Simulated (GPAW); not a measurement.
## AlAs: optical spectrum from first principles

Wanted: where AlAs starts to absorb, how strongly, and its refractive index.

Method: DFT, PBE, plane-wave PAW (GPAW data sets), scalar-relativistic, RPA, optical limit, in GPAW 26.7.0.

**1. Set-up**

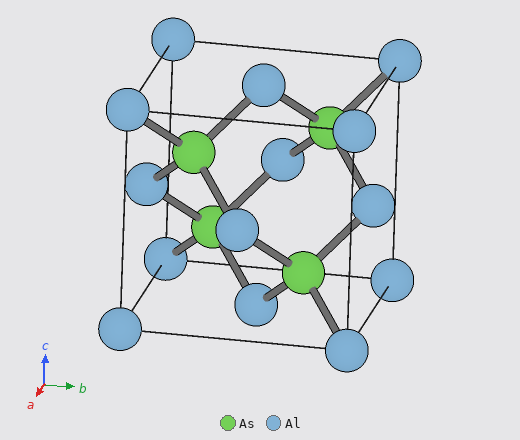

The starting structure, seen slightly off an axis (arsenic green, aluminium light blue). This picture shows the conventional cell, with its axes. Bonds to atoms that aren't drawn are left out. Some periodic images of atoms are drawn too.

**2. Ground state**

The self-consistent density comes first; it also tells whether there is a gap, which decides the occupations and the need for a Drude term.

This step: DFT, PBE, plane-wave PAW (GPAW data sets), scalar-relativistic, ground state (GPAW 26.7.0).

The input, gs.py:

```python
from ase import Atoms
from ase.dft.bandgap import bandgap
from gpaw import GPAW, PW, FermiDirac

atoms = Atoms(['As', 'Al'],
              cell=[[0.000000000000, 2.830400000000, 2.830400000000],
                    [2.830400000000, 0.000000000000, 2.830400000000],
                    [2.830400000000, 2.830400000000, 0.000000000000]],
              scaled_positions=[[0.750000000000, 0.750000000000, 0.750000000000],
                                [0.000000000000, 0.000000000000, 0.000000000000]],
              pbc=[True, True, True])
atoms.calc = GPAW(mode=PW(500), xc='PBE', kpts={'size': (8, 8, 8), 'gamma': True},
                  occupations=FermiDirac(0.05), maxiter=150, txt='gs.txt')
print('energy (eV)', atoms.get_potential_energy())
print('Fermi level (eV)', atoms.calc.get_fermi_level())
print('valence electrons', atoms.calc.get_number_of_electrons())
print('gap (eV)', bandgap(atoms.calc, output=None)[0])
print('direct gap (eV)', bandgap(atoms.calc, direct=True, output=None)[0])
atoms.calc.write('gs.gpw')
```

Run with:

```bash
> OMP_NUM_THREADS=1 python gs.py
```

Numbers of over 12 decimals in the logs are rounded to 6 here.

The log of the run:

```text
__  _  _
 | _ |_)|_||  |
 |__||  | ||/\| - 26.7.0

Versions:
  Python: 3.12.14
  ASE:    3.29.0
  Numpy:  2.5.5
  Scipy:  1.18.1
  Libxc:  7.0.0

Input parameters:
  mode=PW(ecut=500.0),
  kpts=MonkhorstPack(size=(8, 8, 8), gamma=True),
  maxiter=150,
  occupations=Occupations(name='fermi-dirac', width=0.05, fixmagmom=False),
  xc=XC(name='PBE')

Diagonalizing LCAO Hamiltonian
Converting LCAO to pw mode

                    As

       Al

Atoms  # Å, Bohr magnetons
|   | symbol |        x |        y |        z |    initial magnetic moments |
| 0 |     As | 4.245600 | 4.245600 | 4.245600 | ( 0.0000,  0.0000,  0.0000) |
| 1 |     Al | 0.000000 | 0.000000 | 0.000000 | ( 0.0000,  0.0000,  0.0000) |

Unit cell  # Å
| periodic |        x |        y |        z |  lengths |    angles |
|      yes | 0.000000 | 2.830400 | 2.830400 | 4.002790 | 60.000000 |
|      yes | 2.830400 | 0.000000 | 2.830400 | 4.002790 | 60.000000 |
|      yes | 2.830400 | 2.830400 | 0.000000 | 4.002790 | 60.000000 |

Number of symmetries: 24
Symmetry operations  # r_c * U_cc + t_c -> r_c
|    | kind |            matrix            |
|  0 |  E   |  1, 0, 0,  0, 1, 0,  0, 0, 1 |
|  1 |  σ   |  1, 0, 0,  0, 0, 1,  0, 1, 0 |
|  2 |  σ   |  1, 0,-1,  0, 1,-1,  0, 0,-1 |
|  3 |  C3  |  1, 0,-1,  0, 0,-1,  0, 1,-1 |
|  4 |  C3  |  1,-1, 0,  0,-1, 1,  0,-1, 0 |
|  5 |  σ   |  1,-1, 0,  0,-1, 0,  0,-1, 1 |
|  6 |  σ   |  0, 1, 0,  1, 0, 0,  0, 0, 1 |
|  7 |  C3  |  0, 1, 0,  0, 0, 1,  1, 0, 0 |
|  8 |  C2  |  0, 1,-1,  1, 0,-1,  0, 0,-1 |
|  9 |  S4  |  0, 1,-1,  0, 0,-1,  1, 0,-1 |
| 10 |  C3  |  0, 0, 1,  1, 0, 0,  0, 1, 0 |
| 11 |  σ   |  0, 0, 1,  0, 1, 0,  1, 0, 0 |
| 12 |  S4  |  0, 0,-1,  1, 0,-1,  0, 1,-1 |
| 13 |  C3  |  0, 0,-1,  0, 1,-1,  1, 0,-1 |
| 14 |  S4  |  0,-1, 1,  1,-1, 0,  0,-1, 0 |
| 15 |  C2  |  0,-1, 1,  0,-1, 0,  1,-1, 0 |
| 16 |  C3  |  0,-1, 0,  1,-1, 0,  0,-1, 1 |
| 17 |  S4  |  0,-1, 0,  0,-1, 1,  1,-1, 0 |
| 18 |  S4  | -1, 1, 0, -1, 0, 1, -1, 0, 0 |
| 19 |  C3  | -1, 1, 0, -1, 0, 0, -1, 0, 1 |
| 20 |  C3  | -1, 0, 1, -1, 1, 0, -1, 0, 0 |
| 21 |  S4  | -1, 0, 1, -1, 0, 0, -1, 1, 0 |
| 22 |  σ   | -1, 0, 0, -1, 1, 0, -1, 0, 1 |
| 23 |  C2  | -1, 0, 0, -1, 0, 1, -1, 1, 0 |

BZ-sampling:
  Number of BZ points: 512
  Number of IBZ points: 29

  Monkhorst-Pack size: [8, 8, 8]
  Monkhorst-Pack shift: [0.0625, 0.0625, 0.0625]

K-points  # in reciprocal-cell coordinates
|     |                                coordinates |     weight |
|   0 | (  0.00000000,   0.00000000,   0.00000000) | 0.00195312 |
|   1 | (  0.12500000,   0.12500000,   0.00000000) | 0.01171875 |
|   2 | (  0.12500000,   0.12500000,   0.12500000) | 0.01562500 |
|   3 | (  0.25000000,   0.12500000,   0.12500000) | 0.02343750 |
|   4 | (  0.25000000,   0.25000000,   0.00000000) | 0.01171875 |
|   5 | (  0.25000000,   0.25000000,   0.12500000) | 0.04687500 |
|   6 | (  0.25000000,   0.25000000,   0.25000000) | 0.01562500 |
|   7 | (  0.37500000,   0.25000000,  -0.37500000) | 0.04687500 |
|   8 | (  0.37500000,   0.25000000,   0.12500000) | 0.04687500 |
|   9 | (  0.37500000,   0.25000000,   0.25000000) | 0.04687500 |
| ... |                                            |            |
|  28 | (  0.50000000,   0.50000000,   0.50000000) | 0.00781250 |

Plane wave coefficients: 1174
Cutoff: 500.0 eV

Spin-components: 1 (collinear spins)
Bands:           8
Projectors:      10
Spin-degeneracy: 2
Datatype:        complex128

Parallelization:
  kpt:    1
  domain: 1
  band:   1

Density:
  Valence electrons: 8.0
  Components: 1
  Grid points: [21 21 21]
  Charge: 0.0  # |e|

Potential:
  Grid points: [21 21 21]

species:
  As:
    name:    Arsenic
    id:
    Z:       33.0
    valence: 5
    core:    28
    charge:  0.0  # [|e|]
    compensation charges:
      type: gauss
      rc: 0.33  # [Å]
      lmax: 2
    cutoffs:
      filter: 1.87  # [Å]
      core: 2.96  # [Å]
    projectors
    | kind |    occ | energy [eV] | rcut [Å] |
    |   4s |  2.000 |     -14.487 |    1.058 |
    |   4p |  3.000 |      -5.196 |    1.058 |
    |    s |        |      12.725 |    1.058 |
    |    p |        |      22.016 |    1.058 |
    |    d |        |       0.000 |    1.058 |

    Using partial waves for As as LCAO basis

  Al:
    name:    Aluminium
    id:
    Z:       13.0
    valence: 3
    core:    10
    charge:  0.0  # [|e|]
    compensation charges:
      type: gauss
      rc: 0.34  # [Å]
      lmax: 2
    cutoffs:
      filter: 1.91  # [Å]
      core: 2.36  # [Å]
    projectors
    | kind |    occ | energy [eV] | rcut [Å] |
    |   3s |  2.000 |      -7.753 |    1.085 |
    |   3p |  1.000 |      -2.712 |    1.085 |
    |    s |        |      19.459 |    1.085 |
    |    p |        |      24.499 |    1.085 |
    |    d |        |       0.000 |    1.085 |

    Using partial waves for Al as LCAO basis

Reference energy: -68106.396865  # eV

eigensolver:
  PPCG
  Converge bands: occupied
  niter=2

density mixing:
  MSR1-Mixer
  Pratt-step length: 0.05
  Maximum mixing coefficient: 0.75
  Old densities: 10
  SVD Regularization: 0.005
  Good broyden scale: 1.0
  Trust region scale: 1.0
  Backstep threshold: 4.0
  History deletion threshold: 6.0
  Fourier metric: weight=20.0, sigma=0.015

occupation numbers:
  Fermi-Dirac:
    width: 0.0500  # eV

poisson solver:
  ecut: 4000.0  # eV

xc functional:
  name: PBE with 2 nearest neighbor stencil

convergence criteria:
- Maximum [total energy] change in last 3 cyles: 0.0005 eV / valence electron
- Maximum integral of absolute [dens]ity change: 0.0001 electrons / valence electron
- Maximum integral of absolute [eigenst]ate change: 4e-08 eV^2 / valence electron
maximum number of iterations: 150

SCF iterations
|iter     |      energy | eigst |  dens |
|iter:   1||   -9.476402 | -0.44 |       |
|iter:   2||   -9.452727 | -2.52 | -0.83 |
|iter:   3||   -9.349952 | -1.93 | -0.86 |
|iter:   4||   -9.350848 | -3.32 | -1.47 |
|iter:   5||   -9.350982c| -4.39 | -2.02 |
|iter:   6||   -9.350998c| -5.86 | -2.81 |
|iter:   7||   -9.350999c| -7.32 | -3.69 |
|iter:   8||   -9.351000c| -8.19c| -4.11c|

Converged in 8 steps
SCF loop duration: 5.483 s (0.685 s/step)
Energy contributions relative to reference atoms: (reference = -68106.396865)

Energy contributions:
  Kinetic:          19.516559
  Coulomb:         -17.298616
  Zero:             -0.014530
  External:          0.000000
  Xc:              -11.554412
  Entropy:          -0.000000
  Spinorbit:         0.000000
  ----------------------------
  Free energy:      -9.351000
  Extrapolated:     -9.351000

dipole moment: (-6.365442, -6.365442, -6.365442)  # |e|*Ang

Fermi level: 5.033
Eigenvalues  # (at kpt = [0.000, 0.000, 0.000])
| band index |      eig [eV] | occ [0-2] |
|          0 |        -7.551 |     2.000 |
|          1 |         4.309 |     2.000 |
|          2 |         4.309 |     2.000 |
|          3 |         4.309 |     2.000 |
|          4 |         6.373 |     0.000 |
|          5 |         8.602 |     0.000 |
|          6 |         8.602 |     0.000 |
|          7 |         8.602 |     0.000 |

Gap: 1.432 eV
Transition (v -> c):
  (s=0, k=0, n=3, [0.00, 0.00, 0.00]) -> (s=0, k=24, n=4, [0.50, 0.50, 0.00])
Direct/indirect transitions are different
Direct gap: 2.064 eV
Transition at: (s=0, k=0, n=3, [0.00, 0.00, 0.00])

--- standard output ---
energy (eV) -9.351000
Fermi level (eV) 5.033320
valence electrons 8.0
gap (eV) 1.432246
direct gap (eV) 2.063955
```

Elapsed: 7 s, on 1 thread of Arm Neoverse V1, shared host; peak memory 0.13 GiB.

Read-outs, printed or worked out from the files:

| Quantity | Value |
| --- | --- |
| energy | -9.351 eV |
| Fermi energy | 5.033 eV |
| gap on the k-mesh | 1.432 eV |
| direct gap on the mesh | 2.064 eV |
| electrons | 8 |

There is a gap, 1.43 eV on this mesh (points off the mesh can give less), so no carriers' term is needed.

**3. Bands for the response**

At the fixed density, many empty bands are solved on the mesh of the response, since the spectrum sums over them.

This step: DFT, PBE, plane-wave PAW (GPAW data sets), scalar-relativistic, bands at fixed density (GPAW 26.7.0).

The input, nscf.py:

```python
from ase.dft.bandgap import bandgap
from gpaw import GPAW, FermiDirac

calc = GPAW('gs.gpw').fixed_density(kpts={'size': (14, 14, 14), 'gamma': True}, nbands=49, convergence={'bands': 43},
                                    occupations=FermiDirac(0.001), txt='nscf.txt')
print('gap (eV)', bandgap(calc, output=None)[0])
print('direct gap (eV)', bandgap(calc, direct=True, output=None)[0])
print('top band over the Fermi level (eV)', min(calc.get_eigenvalues(kpt=k)[42] for k in range(len(calc.get_ibz_k_points()))) - calc.get_fermi_level())
calc.write('full.gpw', mode='all')
```

Run with:

```bash
> OMP_NUM_THREADS=1 python nscf.py
```

The log of the run:

```text
Diagonalizing LCAO Hamiltonian
Converting LCAO to pw mode
convergence criteria:
- Maximum integral of absolute [eigenst]ate change: 4e-08 eV^2 / valence electron
maximum number of iterations: 150

SCF iterations
|iter     |      energy | eigst |  dens |
|iter:   1||             | +4.16 |       |
|iter:   2||             | +2.86 |       |
|iter:   3||             | +1.87 |       |
|iter:   4||             | +0.70 |       |
|iter:   5||             | -0.38 |       |
|iter:   6||             | -1.39 |       |
|iter:   7||             | -2.28 |       |
|iter:   8||             | -3.20 |       |
|iter:   9||             | -4.06 |       |
|iter:  10||             | -5.01 |       |
|iter:  11||             | -5.89 |       |
|iter:  12||             | -6.69 |       |
|iter:  13||             | -7.22 |       |
|iter:  14||             | -7.64c|       |
SCF steps: 14
  __  _  _
 | _ |_)|_||  |
 |__||  | ||/\| - 26.7.0

Versions:
  Python: 3.12.14
  ASE:    3.29.0
  Numpy:  2.5.5
  Scipy:  1.18.1
  Libxc:  7.0.0

Input parameters:
  mode=PW(ecut=500.0),
  convergence={'bands': 43},
  gpts=array([21, 21, 21]),
  kpts=MonkhorstPack(size=(14, 14, 14), gamma=True),
  maxiter=150,
  nbands=49,
  occupations=Occupations(name='fermi-dirac', width=0.001, fixmagmom=False),
  parallel={},
  xc=XC(name='PBE')

--- standard output ---
gap (eV) 1.432246
direct gap (eV) 2.063955
top band over the Fermi level (eV) 41.451443
```

Wall time 2.8 min (1 thread); peak memory 0.25 GiB.

**4. Dielectric function, RPA**

Transitions between filled and empty bands, summed over the zone, give the optical response, so mesh, band count and broadening shape it.

The induced potential is part of this response.

This step: DFT, PBE, plane-wave PAW (GPAW data sets), scalar-relativistic, RPA, optical limit (GPAW 26.7.0).

The input, df.py:

```python
from gpaw.response.df import DielectricFunction

df = DielectricFunction('full.gpw', frequencies={'type': 'nonlinear', 'domega0': 0.03, 'omega2': 8},
                        ecut=60,
                        eta=0.2,
                        nbands=43,
                        txt='df.txt')
for direction in ['x']:
    df.get_dielectric_function(xc='RPA', direction=direction, filename=f'df_{direction}.csv')
```

Run with:

```bash
> OMP_NUM_THREADS=1 python df.py
```

The log of the run:

```text
Using integrator: PointIntegrator
NonLinearFrequencyDescriptor(from 0.000 to 59.990 eV, 488 points)
Nonperiodic BCs:  [False False False]
Using integrator: PointIntegrator
NonLinearFrequencyDescriptor(from 0.000 to 59.990 eV, 488 points)
Nonperiodic BCs:  [False False False]

Calculating chi0 body with:
    Ground state adapter containing:
    Number of spins: 1
    Number of kpoints: 2744
    Number of irreducible kpoints: 104
    Number of completely occupied states: 4
    Number of partially occupied states: 4

    Linear response parametrization:
    q_c: [0.0, 0.0, 0.0]
    Number of frequency points: 488
    Planewave cutoff: 60.0
    Number of bands: 43
    Number of planewaves: 59
    Broadening (eta): 0.2

Integrating chi0 body.

Symmetries of q_c:
    Direct symmetries (Uq -> q): 24
    Indirect symmetries (TUq -> q): 24
In total 48 allowed symmetries.

104 groups of equivalent kpoints. 96.209913% reduction.

Integral kind: spectral function

Calculating chi0 optical extensions with:
    Ground state adapter containing:
    Number of spins: 1
    Number of kpoints: 2744
    Number of irreducible kpoints: 104
    Number of completely occupied states: 4
    Number of partially occupied states: 4

    Linear response parametrization:
    Number of frequency points: 488
    Planewave cutoff: 60.0
    Number of bands: 43
    Number of planewaves: 59
    Broadening (eta): 0.2
Integrating chi0 head and wings.

Symmetries of q_c:
    Direct symmetries (Uq -> q): 24
    Indirect symmetries (TUq -> q): 24
In total 48 allowed symmetries.

104 groups of equivalent kpoints. 96.209913% reduction.

Integral kind: spectral function wings
```

The job ended after 14 s (1 thread; peak memory 0.28 GiB).

Numbers from this step:

```
electronic dielectric constant ε∞, mean over x, y and z (by symmetry where fewer were run) : 8.530
main peak of Im epsilon, first axis                                                        : 4.174 eV
centre of weight of the strongest loss peak in the window                                  : 15.72 eV
```

Some rows of df_x.csv (energy; Re and Im without local fields; Re and Im with them):

```text
0.000000, 9.783113, -0.000000, 8.529603, 0.000000
0.619237, 9.972165, 0.127098, 8.686254, 0.105333
1.279498, 10.671836, 0.322617, 9.266439, 0.267996
1.984998, 12.381584, 0.948904, 10.681081, 0.811612
2.740552, 16.146719, 3.516078, 13.680949, 2.934147
3.551683, 16.456528, 12.066485, 13.531098, 9.632650
4.424758, 1.817359, 20.910106, 3.385195, 16.979313
5.367152, -3.210643, 11.858934, -1.784708, 9.816198
6.387465, -5.423421, 6.066271, -4.139358, 6.029625
7.495775, -3.392579, 3.473800, -2.493550, 3.319434
8.703980, -2.711970, 2.137203, -2.053752, 2.366707
10.026223, -1.861973, 1.250779, -1.458685, 1.519379
11.479449, -1.111281, 0.658072, -0.967444, 0.832073
13.084136, -0.511076, 0.391496, -0.429803, 0.434696
14.865263, -0.156981, 0.306165, -0.050532, 0.323758
16.853625, 0.093662, 0.196380, 0.173659, 0.253154
19.087623, 0.281945, 0.129706, 0.336158, 0.189105
21.615770, 0.446734, 0.098044, 0.499733, 0.134614
24.500258, 0.556836, 0.076345, 0.621592, 0.130487
27.822136, 0.654730, 0.037945, 0.652432, 0.107924
31.689054, 0.743883, 0.020620, 0.733414, 0.041927
```

Values under the direct gap are tails of Lorentzian lines. The Im ε, E ∥ x by photon energy; read off at these points:

```
photon energy (eV)  Im ε, E ∥ x
              0.00            0
              2.50         1.98
              4.16         19.0
              5.00         11.1
              7.50         3.32
             10.00         1.53
             12.50        0.534
             15.00        0.318
             17.50        0.226
             20.00        0.173
             22.50        0.122
             25.00        0.141
             27.50        0.116
             30.00       0.0656
             32.50       0.0460
             35.00       0.0443
```

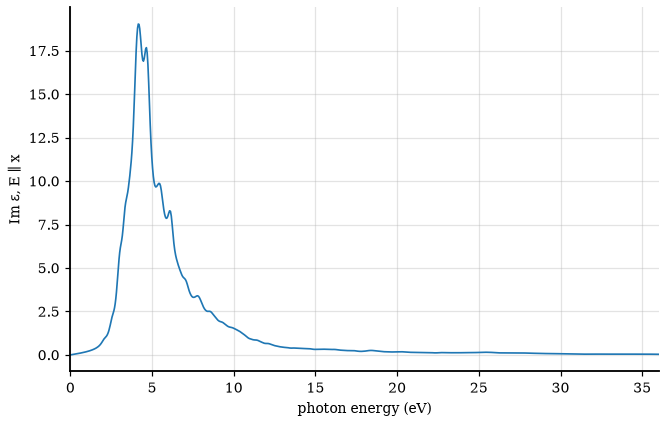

Im ε, E ∥ x against photon energy.

Re ε, E ∥ x against photon energy:

```
photon energy (eV)  Re ε, E ∥ x
                 0         8.53
                 5        -3.43
                10        -1.46
                15      -0.0151
                20        0.420
                25        0.635
                30        0.689
                35        0.778
```

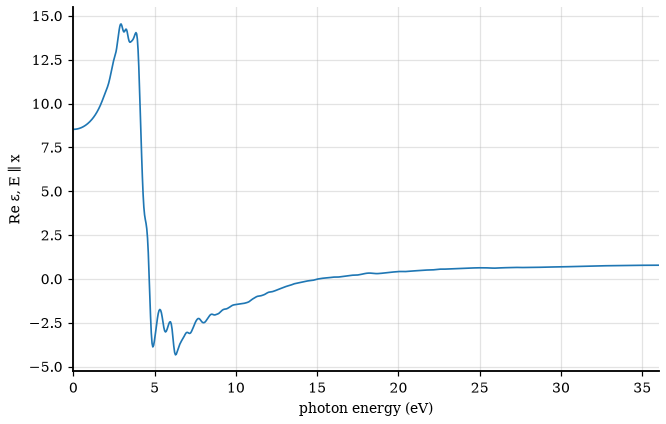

Re ε, E ∥ x, plotted against photon energy.

The Im ε, E ∥ x has structure finer than the step of the table below, so its rows give means over 2.5 eV, whole bins alone (the curve runs from 0 to 36 eV). Peaks (eV: height): without local fields 4.11: 24.4; with local fields 4.16: 19.0.

Values under the direct gap are tails of Lorentzian lines. Im ε, E ∥ x against photon energy; means over each step:

| photon energy (eV) | without local fields | with local fields |
| --- | --- | --- |
| 2.5 | 4.43 | 3.61 |
| 5.0 | 15.1 | 12.6 |
| 7.5 | 3.81 | 3.79 |
| 10.0 | 1.27 | 1.50 |
| 12.5 | 0.480 | 0.571 |
| 15.0 | 0.308 | 0.339 |
| 17.5 | 0.194 | 0.244 |
| 20.0 | 0.122 | 0.171 |
| 22.5 | 0.0905 | 0.128 |
| 25.0 | 0.0659 | 0.135 |
| 27.5 | 0.0401 | 0.107 |
| 30.0 | 0.0249 | 0.0642 |
| 32.5 | 0.0208 | 0.0437 |

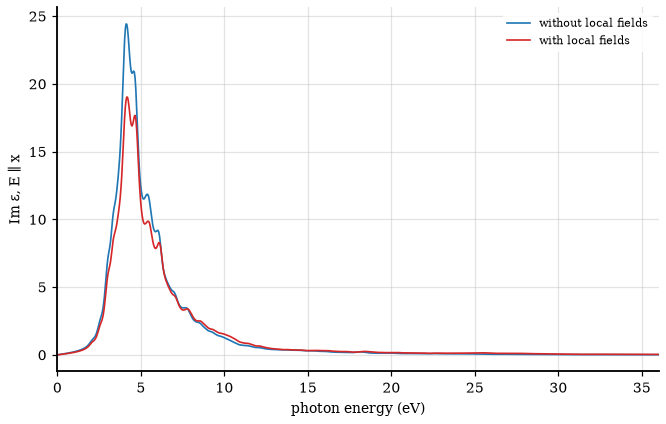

Im ε, E ∥ x against photon energy.

Reflectivity at normal incidence, E ∥ x against photon energy; read off at these points:

```csv
photon energy (eV),"reflectivity at normal incidence, E ∥ x (%)"
0.0,24.0
2.0,28.4
4.0,45.8
4.8,54.0
6.0,46.6
6.3,53.6
8.0,48.7
10.0,46.3
10.9,51.7
12.0,48.3
14.0,35.4
16.0,17.8
18.0,7.81
20.0,4.76
22.0,2.87
24.0,1.65
26.0,1.58
28.0,1.22
30.0,0.898
32.0,0.571
34.0,0.441
36.0,0.384
```

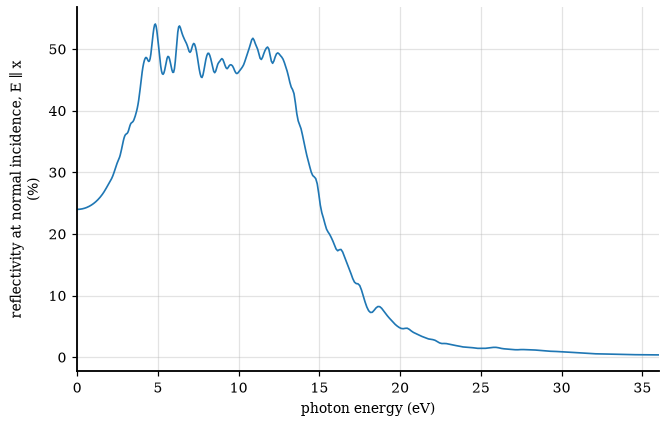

Reflectivity at normal incidence, E ∥ x against photon energy.

Values under the direct gap are tails of Lorentzian lines. Table of loss function −Im 1/ε at q → 0, E ∥ x by energy loss; read off at these points:

| energy loss (eV) | loss function −Im 1/ε at q → 0, E ∥ x |
| --- | --- |
| 0.0 | 0 |
| 2.5 | 0.0123 |
| 5.0 | 0.0820 |
| 7.5 | 0.193 |
| 10.0 | 0.342 |
| 12.5 | 0.772 |
| 15.0 | 3.13 |
| 17.5 | 2.21 |
| 20.0 | 0.840 |
| 22.5 | 0.380 |
| 25.0 | 0.334 |
| 27.5 | 0.264 |
| 30.0 | 0.137 |
| 32.5 | 0.0816 |
| 35.0 | 0.0729 |

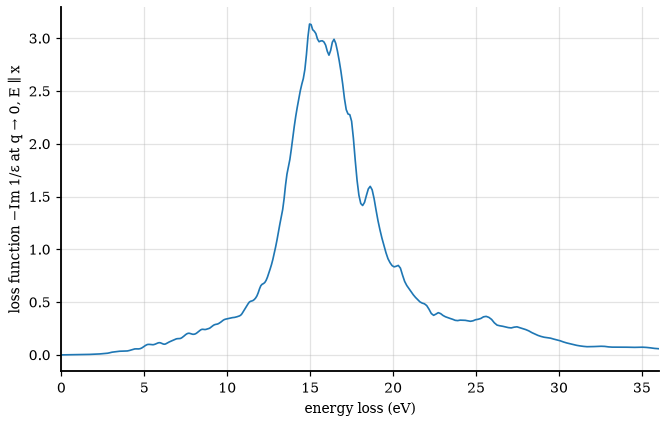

Loss function −Im 1/ε at q → 0, E ∥ x against energy loss.

Optical constants at common wavelengths, from n + ik = √ε:

```csv
wavelength (nm),n,k,R (%),1/α
1550,2.97,0.024,24.6,5.2 µm
800,3.11,0.061,26.4,1.0 µm
633,3.26,0.118,28.2,426 nm
450,3.74,0.408,33.9,88 nm
405,3.85,0.804,36.3,40 nm
308,4.08,2.143,46.3,11 nm
193,1.24,2.358,53.2,6.5 nm
```

Below the direct gap, k and the depth come from the tails of the Lorentzian lines, not from transitions.

Rows near the edge hang on the gap, which this functional as a rule makes too small, and phonon-assisted absorption is left out.

**5. Outcome**

- electronic dielectric constant ε∞, mean over x, y and z (by symmetry where fewer were run) (RPA): 8.53
- main peak of Im epsilon, first axis: 4.17 eV
- centre of weight of the strongest loss peak in the window, first axis: 15.7 eV

**Reading.** At this level (PBE, RPA) AlAs has ε∞ = 8.53 and n = 2.97 at 1550 nm, and Im ε peaks at 4.2 eV. On the mesh the gap is 1.43 eV and the least direct gap 2.06 eV, so on this mesh the band edges lie at different points. Local fields change the static value along x from 9.78 to 8.53 (-13 %). Distinct maxima of Im ε, read by a parabola through the highest points, lie at 4.17 eV (19) and 4.64 eV (18). Excitons and phonon-assisted transitions are missing; PBE gaps are as a rule too small, which pulls the onset down and ε∞ up. The sum runs over mesh points, so small or evenly spaced maxima can still be ripples of the mesh.

[Machine, clock and banner lines and Python warnings are left out of the logs.]

[Logs are printed without paths, hosts, clocks, repeated set-up lines and the standing remarks that a program may print on its own settings, such as how far it seeks lower states.]

[Hosts, paths, dates, database ids (printed as entryN), source tags and the programs' standing remarks are cut or masked in the printed files.]
